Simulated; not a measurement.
# Run report: Zr₆P₂O, single-point calculation

Zr₆P₂O (9 atoms in the cell), computed with DFT PBEsol, scalar-relativistic, plane waves, PAW, no spin polarisation.

The structure derives from a Materials Project entry. Figures and captions count atoms from 1; the log counts them from 0 in places.

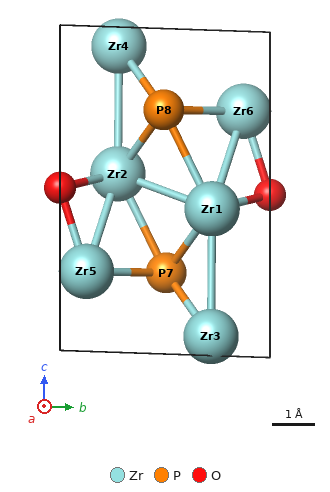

**Figure 1.** The input geometry (ball-and-stick view of the cell of the calculation, along the a axis; atoms are numbered from 1 in the order of the input). An atom can appear more than once, as a periodic image.

Results in brief

```tsv
quantity	value
outcome	converged
space group (tolerance 0.01 Å)	C2/m (12)
electrons treated	88
free energy	−26821.4719 eV
Fermi energy	17.579 eV
gap on the k-point mesh	none (metallic)
pressure	27.64 GPa
largest force (length of the vector)	0.749 eV/Å
hardware	2 threads of AMD EPYC (Zen 3), 189 GiB of memory available, shared host
wall time	2 min (CPU time 3.9 min)
peak memory	0.71 GiB
```

Notes

The cell is under a pressure of 28 GPa at this level, so it is not at its equilibrium volume.

The input
```yaml
crystal:
  lattice:
    - [0.0, -3.3458124747, 0.0]
    - [-5.1228901817, 1.6729062373, 0.0]
    - [0.2713518303, 0.0, -7.9315898572]
  atoms:
    - { symbol: Zr, position: [0.86222017, 0.72444034, 0.45103901] }
    - { symbol: Zr, position: [0.13777983, 0.27555966, 0.54896099] }
    - { symbol: Zr, position: [0.85959308, 0.71918616, 0.05876154] }
    - { symbol: Zr, position: [0.14040692, 0.28081384, 0.94123846] }
    - { symbol: Zr, position: [0.56283267, 0.12566534, 0.24574637] }
    - { symbol: Zr, position: [0.43716733, 0.87433466, 0.75425363] }
    - { symbol: P, position: [0.25280059, 0.50560118, 0.24970246] }
    - { symbol: P, position: [0.74719941, 0.49439882, 0.75029754] }
    - { symbol: O, position: [0.5, 0.0, 0.5] }
basis:
  ecutwfc: 420
  fft_grid_basis: typed
kpoints:
  mp_grid: { grid: [8, 8, 4] }
hamiltonian:
  xc: pbesol
  pseudopotentials: { kind: paw }
scf:
  occupations: { method: gaussian, width: 0.05 }
output:
  forces: true
  stress: true
  eigenvalues: true
  bader: true
  write_density: true
  volumetric_format: npy
  elf: true
```

Launched with:
```bash
dft run input.yaml --threads 2 --pin off --max-ram 4096MiB --backend cpu --events-out ev --progress --plain --runs-dir out
```

Log
```
Engine: dft, x86_64-unknown-linux-gnu
Pseudopotentials: kind: paw
Pseudopotential: Zr, paw, valence charge 12, recommended cutoff 420 eV (normal), Zr.paw
Pseudopotential: P, paw, valence charge 5, recommended cutoff 420 eV (normal), P.paw
Pseudopotential: O, paw, valence charge 6, recommended cutoff 420 eV (normal), O.paw
Functional definition: PBEsol
  exchange = pbesol_x
  correlation = pbesol_c
Crystal: 9 atoms, lattice volume = 135.949 Å³
Basis set: ecut = 420 eV, 2641 PW (Γ), exchange–correlation on 48×80×108 points (8 copies of the dense FFT grid, shifted against one another)
Bands: 53, of which v1, the nominal top of the filled ones, is band 44 counted from 1 (43 counted from 0)
Symmetry: 4 space group operations
Space group: C2/m (ITA 12), of the structure as read, at distance tolerance 5.1e-5 Å
k-points: 78 of 256
Non-local potential: Zr, projectors of the file, l = 0: 3, l = 1: 2, l = 2: 2, l = 3: 2
Non-local potential: P, projectors of the file, l = 0: 2, l = 1: 2, l = 2: 2
Non-local potential: O, projectors of the file, l = 0: 2, l = 1: 2, l = 2: 1
PAW form: soft (Blöchl's): semilocal exchange-correlation on the pseudo side does not see the compensation charge
PAW frozen core: Zr, regenerated for the run's functional, and the local potential with it (the file was generated under x = pbe(κ = 0.804, μ = 0.2195149727645171), c = pbe(β = 0.06672455060314922))
PAW frozen core: P, regenerated for the run's functional, and the local potential with it (the file was generated under x = pbe(κ = 0.804, μ = 0.2195149727645171), c = pbe(β = 0.06672455060314922))
PAW frozen core: O, regenerated for the run's functional, and the local potential with it (the file was generated under x = pbe(κ = 0.804, μ = 0.2195149727645171), c = pbe(β = 0.06672455060314922))
PAW one-centre angular grid: Zr, 590 points (default); XC on 64 Gauss nodes
PAW one-centre angular grid: P, 110 points (default); XC on 64 Gauss nodes
PAW one-centre angular grid: O, 110 points (default); XC on 64 Gauss nodes
Initial density: superposition of atomic densities (neutral atoms: chi_scale 0, normalization atom), corrected by the library's trained network
Initial wavefunctions: pseudopotential atomic-orbital guess
Functional: x = pbesol(κ = 0.804, μ = 0.12345679012345678), c = pbesol(β = 0.046)
SCF iter   1: F=—  HF=-26821.508357 eV  |F-HF|=—  |Δ(HF+E_count)|=         —  Δρ=9.77e-3  dr2=2.18e-1  ethr=1.77e-3  ⟨swp⟩=6.5  Hψ=16835  notcnv=0  defer=17
preconditioner: auto → Kerker (q_TF=auto, 2.538 Å⁻¹)  [metal: Δε(μ)=0.002 eV  Ē_g=16.926 eV  σ=0.050 eV  W_gap=0.02  n_scr=34 (ndim 8)  ℏωp=27.8 eV  f_vac=0.000  D(μ)=5.03/eV (n_scr^D=40)]
SCF iter   2: F=—  HF=-26821.480730 eV  |F-HF|=—  |Δ(HF+E_count)|=   2.76e-2  Δρ=4.51e-3  dr2=3.85e-2  ethr=2.48e-4  ⟨swp⟩=2.0  Hψ=6667  notcnv=0  defer=188
SCF iter   3: F=—  HF=-26821.473732 eV  |F-HF|=—  |Δ(HF+E_count)|=   7.00e-3  Δρ=2.01e-3  dr2=7.73e-3  ethr=4.37e-5  ⟨swp⟩=2.1  Hψ=4975  notcnv=0  defer=188
SCF iter   4: F=—  HF=-26821.472027 eV  |F-HF|=—  |Δ(HF+E_count)|=   1.70e-3  Δρ=5.20e-4  dr2=4.39e-4  ethr=8.78e-6  ⟨swp⟩=2.0  Hψ=5444  notcnv=0  defer=188
SCF iter   5: F=—  HF=-26821.471924 eV  |F-HF|=—  |Δ(HF+E_count)|=   1.03e-4  Δρ=1.60e-4  dr2=4.18e-5  ethr=4.99e-7  ⟨swp⟩=2.0  Hψ=5432  notcnv=0  defer=188
SCF iter   6: F=—  HF=-26821.471891 eV  |F-HF|=—  |Δ(HF+E_count)|=   3.33e-5  Δρ=3.04e-5  dr2=2.09e-6  ethr=4.75e-8  ⟨swp⟩=2.0  Hψ=5538  notcnv=0  defer=191
SCF iter   7: F=-26821.471891 eV  HF=-26821.471891 eV  |F-HF|=5.13e-8  |Δ(HF+E_count)|=   3.71e-7  Δρ=6.00e-6  dr2=7.98e-8  ethr=1.14e-10  ⟨swp⟩=9.3  Hψ=19033  notcnv=0
SCF 1 converged in 7 iterations: F = -26821.471891 eV  dr2 = 7.98e-8
  greatest PAW one-centre occupation: 0.997 electrons in one spin orbital (limit 2), on the Zr atom at site 3 (counted from 0), in its partial waves of l = 0
```

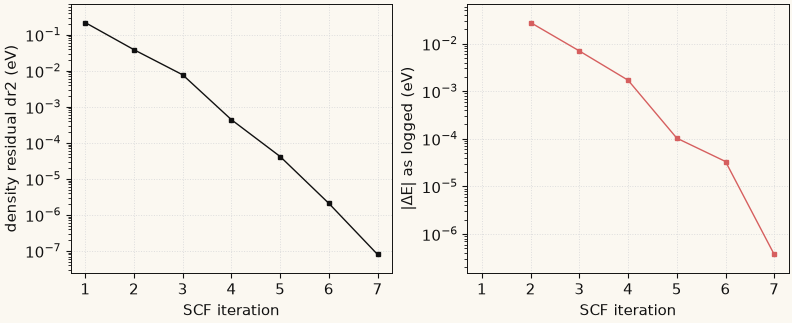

**Figure 2.** Convergence of the self-consistent field: density residual dr2 and size of the energy change against the SCF iteration. The residual falls at every step.

```
SCF converged after 7 iterations
Free energy (F): -26821.471891 eV
Harris-Foulkes:  -26821.471891 eV  (|F-HF|=5.13e-8)
Internal energy: -26821.465543 eV  (E = F + TS)
E sigma→0 (E₀):  -26821.468717 eV
Entropy (-TS):   -0.006348 eV (-0.705 meV/atom)
Fermi energy:    17.578698 eV
--- Per-component energies (eV) ---
  E_band       = -178.335825
  E_kinetic    = 2377.220942
  E_local      = -3614.103940  (includes V_loc(G=0)·N_el)
  E_nonlocal   = 607.094514
  E_hartree    = 1192.988692
  E_xc         = -1183.073844
  E_vxc        = -1390.693759  (∫ρ·V_xc dr)
  E_paw        = -18664.362662  (= ΣΔE_a)
  E_vpaw       = -543.835870  (= ΣTr[D̂ρ^β])
  E_aug_tail   = 0.002619  (compensation charges beyond the density's cutoff)
  E_ewald      = -7538.353666
  E_core_change = 1.121803  (= ΣΔE_core)
  E_smearing   = -0.006348  (= −TS)
  E_closure    = 0.000000  (closes the sum)
  Σ components = -26821.471891   (vs F -26821.471891, Δ=0.00e0)
--- Forces (eV/Å), atoms counted from 1 ---
  atom   1  Zr    -0.23236851    -0.00000000    -0.11081021
  atom   2  Zr     0.23236851     0.00000000     0.11081021
  atom   3  Zr    -0.62032059    -0.00000000     0.37596190
  atom   4  Zr     0.62032059     0.00000000    -0.37596190
  atom   5  Zr     0.38873962     0.00000000     0.64003670
  atom   6  Zr    -0.38873962    -0.00000000    -0.64003670
  atom   7  P      0.04762477     0.00000000     0.05738220
  atom   8  P     -0.04762477    -0.00000000    -0.05738220
  atom   9  O      0.00000000     0.00000000     0.00000000
  max |Σ_I F_I| component: 0.00e0 eV/Å
--- Stress (GPa, compression-positive) ---
       24.856230      -0.000000      -1.060429
       -0.000000      28.968987      -0.000000
       -1.060429      -0.000000      29.081034
  P = ⅓ Tr σ = 27.6354 GPa (276.354 kbar)
--- Band table (eV; the first three rows and the last of 78) ---
  k-point 0: bands = ["-30.8507", "-30.6103", "-30.5801", "-30.5756", "-30.2429", "-30.0817", "-10.2042", "-9.3602", "-9.3580", "-9.0810", "-9.0021", "-8.9236", "-8.8992", "-8.8959", "-8.8791", "-8.4700", "-8.4587", "-8.4566", "-8.3733", "-8.3492", "-8.2482", "-8.1793", "-8.0235", "-7.8130", "-2.8637", "5.8742", "6.4092", "9.8364", "10.1135", "10.2845", "12.5188", "12.6319", "13.5473", "13.5594", "14.4847", "15.1397", "15.2904", "15.3086", "15.7701", "16.4383", "17.0466", "17.1713", "17.4853", "17.6912", "18.1083", "18.1698", "18.2527", "18.8814", "19.2563", "19.3295", "19.6572", "19.7818", "20.3563"]
  k-point 1: bands = ["-30.8487", "-30.6160", "-30.5919", "-30.5607", "-30.2421", "-30.0818", "-10.2091", "-9.4160", "-9.3384", "-9.1174", "-8.9997", "-8.9231", "-8.8982", "-8.8946", "-8.6816", "-8.5166", "-8.5051", "-8.4153", "-8.3624", "-8.3489", "-8.2742", "-8.2388", "-8.0236", "-7.8165", "-2.8596", "5.9529", "6.3456", "9.7937", "10.1127", "10.2822", "12.5230", "12.7851", "13.2709", "13.5295", "14.5723", "15.1538", "15.1982", "15.3463", "15.9869", "16.4454", "16.8447", "17.3572", "17.4643", "17.5377", "17.9992", "18.0129", "18.7450", "18.8939", "19.2447", "19.3240", "19.7211", "19.8370", "19.9890"]
  k-point 2: bands = ["-30.8466", "-30.6225", "-30.5947", "-30.5540", "-30.2413", "-30.0820", "-10.2140", "-9.4566", "-9.2678", "-9.2508", "-8.9399", "-8.9226", "-8.8898", "-8.8166", "-8.5982", "-8.5403", "-8.4752", "-8.3980", "-8.3912", "-8.3477", "-8.3461", "-8.2860", "-8.0237", "-7.8192", "-2.8554", "6.0883", "6.2251", "9.7484", "10.1119", "10.2836", "12.7463", "12.8103", "12.9394", "13.4811", "14.7608", "14.9015", "15.2783", "15.4019", "16.2876", "16.2977", "16.7399", "17.3922", "17.4621", "17.4788", "17.9369", "17.9952", "18.8824", "18.9662", "19.2171", "19.4050", "19.7218", "19.9087", "20.4661"]
  k-point 77: bands = ["-30.7082", "-30.6237", "-30.5618", "-30.5605", "-30.1641", "-30.1220", "-10.1860", "-9.5337", "-9.5310", "-9.2841", "-9.1197", "-9.0618", "-9.0165", "-8.8786", "-8.8536", "-8.7888", "-8.6029", "-8.5962", "-8.5426", "-8.5322", "-8.2531", "-8.1576", "-8.1218", "-7.9994", "-2.7149", "6.8820", "6.8943", "9.9466", "10.1933", "10.6461", "12.1484", "12.3143", "13.3492", "13.3506", "13.4272", "13.5160", "15.4343", "15.9159", "15.9727", "16.0822", "16.5014", "17.1162", "17.1396", "17.7682", "17.8299", "17.9716", "18.5094", "19.4311", "19.5728", "20.2160", "20.8074", "21.5971", "21.9218"]
--- Bader charges: 9 sites ---
  site symbol  charge [e]  shift [e]
     0     Zr      1.0254     0.0010
     1     Zr      1.0255     0.0010
     2     Zr      0.5925     0.0009
     3     Zr      0.5926     0.0009
     4     Zr      0.8721     0.0006
     5     Zr      0.8721     0.0006
     6      P     -1.7833     0.0023
     7      P     -1.7834     0.0023
     8      O     -1.4135     0.0004
  estimated error of the sums over rays = 1.1e-3 e
```

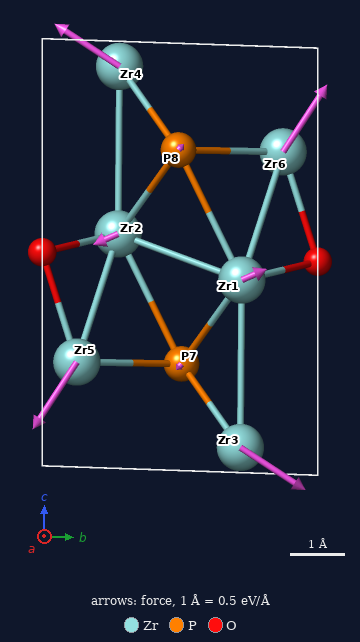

**Figure 3.** Forces on the atoms as pink arrows (ball-and-stick view of the cell of the calculation, along the a axis; atoms are numbered from 1 in the order of the input). The largest act on Zr5, Zr6 (0.75 eV/Å); Zr3, Zr4 (0.73 eV/Å); Zr1, Zr2 (0.26 eV/Å). The geometry is not a stationary point of this energy.

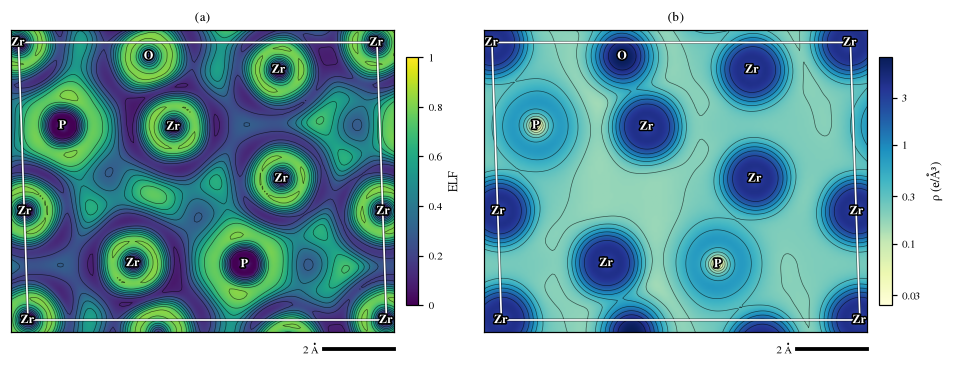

**Figure 4.** (a) electron localisation function; (b) valence electron density on the (010) plane of the conventional cell. Atoms in the plane: Zr, P and O. Zr–O (2.14 Å): ρ is about 0.58 e/Å³ halfway; the ELF peaks at about 0.80 in the valence shell of O, 0.6 Å from its nucleus, and drops to about 0.15 between the two atoms (no shared pair; the contact is polar). Zr–Zr (2.90 Å): ρ is about 0.2 e/Å³ halfway; the ELF is about 0.10 at the midpoint; no localised pair between them. Zr–P (2.69 Å): the density is about 0.33 e/Å³ at the midpoint; the ELF is about 0.25 at the midpoint (a polar contact without a shared pair, in a metal). Away from the nuclei the density in this plane falls to 0.15 e/Å³ at its lowest.  The strong features right at Zr lie inside the PAW spheres (semicore, d or f shells) and say nothing about bonding. The fields are those of the smooth PAW valence density.
